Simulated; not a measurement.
# How much light does one layer of Y₂CBr₂ absorb?

A sheet of Y₂CBr₂, a = 3.768 Å in the plane. Its cell was built from a single layer of Y₂CI₂, with all I replaced by Br. The program computed the response with LDA, for independent particles, on a mesh of 12 × 12 × 1 k-points, with Gaussian lines of 0.08 eV full width, widened afterwards by a Gaussian of 0.20 eV. The curve is for a free sheet in a vacuum, with light falling on it at a right angle.

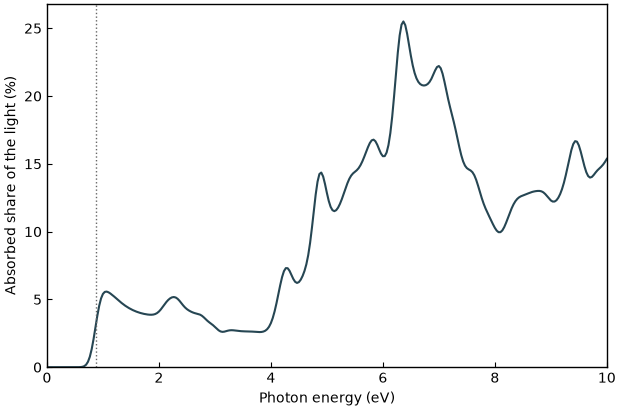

The dotted line marks the smallest vertical gap on the mesh, 0.87 eV. In the range drawn absorption is strongest at 6.4 eV, where the sheet takes up 25.5 % of the light. The first maximum lies at 1.1 eV with 5.6 %.

Small bumps, above all near the onset, can be left over from the k-mesh. The attraction between electron and hole, which binds excitons especially strongly in sheets, is left out. Local fields are left out too. LDA as a rule gives too small a gap, which the missing attraction, strong in sheets, offsets in part. Whether the sheet is stable in this form isn't tested.

Run time: 31 s on 4 threads of AMD EPYC 7R43 (Zen 3), shared host (SCF and optical response, LDA, Y2CBr2, 5 atoms, k-mesh 8×8×1, cutoff 420 eV, dense mesh 12×12×1).
